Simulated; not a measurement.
# Rb2Cu: from a guess to a relaxed structure

The task: take a trial cell of Rb2Cu to zero force and stress.

Method: DFT PBE, scalar-relativistic, plane waves, PAW.

## Step 1: The structure to begin with

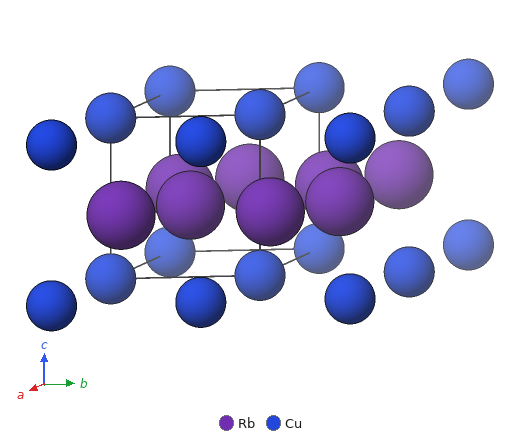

Start, viewed slightly off an axis; rubidium purple, copper blue. 2×2×1 cells are drawn. Atoms on the faces are drawn again on the opposite ones.

As a file:

```
Rb Cu
1.0
     4.39220    0.00000    0.00000
    -2.19610    3.80376    0.00000
     0.00000    0.00000    4.79031
Rb Cu
2 1
Direct
  0.66667 0.33333 0.50000
  0.33333 0.66667 0.50000
  0.00000 0.00000 0.00000
```

A structure generator made this guess: species swapped into a database cell of AlB2 (P6/mmm, No. 191), with Cu on the Al sites and Rb on the B sites. Its size is a rough estimate.

## Step 2: The guess as it stands, on a coarse mesh

File input.yaml:

```yaml
crystal:
  lattice:
    - [4.39219959, 0.0, 0.0]
    - [-2.19609979, 3.80375642, 0.0]
    - [0.0, 0.0, 4.79030591]
  atoms:
    - { symbol: Rb, position: [0.66666667, 0.33333333, 0.5] }
    - { symbol: Rb, position: [0.33333333, 0.66666667, 0.5] }
    - { symbol: Cu, position: [0.0, 0.0, 0.0] }
basis:
  ecutwfc: 420
kpoints:
  mp_grid: { grid: [6, 6, 4] }
hamiltonian:
  xc: pbe
scf:
  occupations: { method: gaussian, width: 0.1 }
  lower_state_search: "off"
output:
  forces: true
  stress: true
  eigenvalues: true
```

Started as:

```bash
> dft run input.yaml --threads 1 --pin off --max-ram 2048MiB --backend cpu --events-out ev --progress --plain --runs-dir out
```

Output, shortened:

```text
[...]
SCF converged after 9 iterations
Free energy (F): -13154.407954 eV
[...]
E sigma→0 (E₀):  -13154.399968 eV
Entropy (-TS):   -0.015971 eV (-5.324 meV/atom)
Fermi energy:    9.263132 eV
[...]
--- Forces (eV/Å), atoms counted from 1 ---
  atom   1  Rb    -0.00000000     0.00000000     0.00000000
  atom   2  Rb     0.00000000    -0.00000000     0.00000000
  atom   3  Cu    -0.00000000    -0.00000000     0.00000000
[...]
--- Stress (GPa, compression-positive) ---
       31.084742       0.000000       0.000000
       -0.000000      31.084742      -0.000000
        0.000000      -0.000000      -1.347230
  P = ⅓ Tr σ = 20.2741 GPa (202.741 kbar)
--- Band table (eV; the first three rows and the last of 21) ---
  k-point 0: bands = ["-102.9130", "-60.3212", "-60.2966", "-60.2966", "-21.2446", "-18.6561", "-6.4545", "-6.4545", "-4.9191", "-2.7575", "-2.2978", "-2.2978", "4.9805", "6.6324", "6.8349", "6.8349", "6.8616", "6.8616", "10.8042", "12.7467", "12.7938", "12.7938", "13.2670"]
[...]
```

Wall time 2.3 s (1 thread of Arm Neoverse V2, shared host); peak memory 0.33 GiB.

The probe gives pressure 20.3 GPa, largest force 0.00 eV/Å, gap on this mesh none (metal). A guess like this is first relaxed loosely on the coarse mesh.

(Continued in part 2 of 3.)
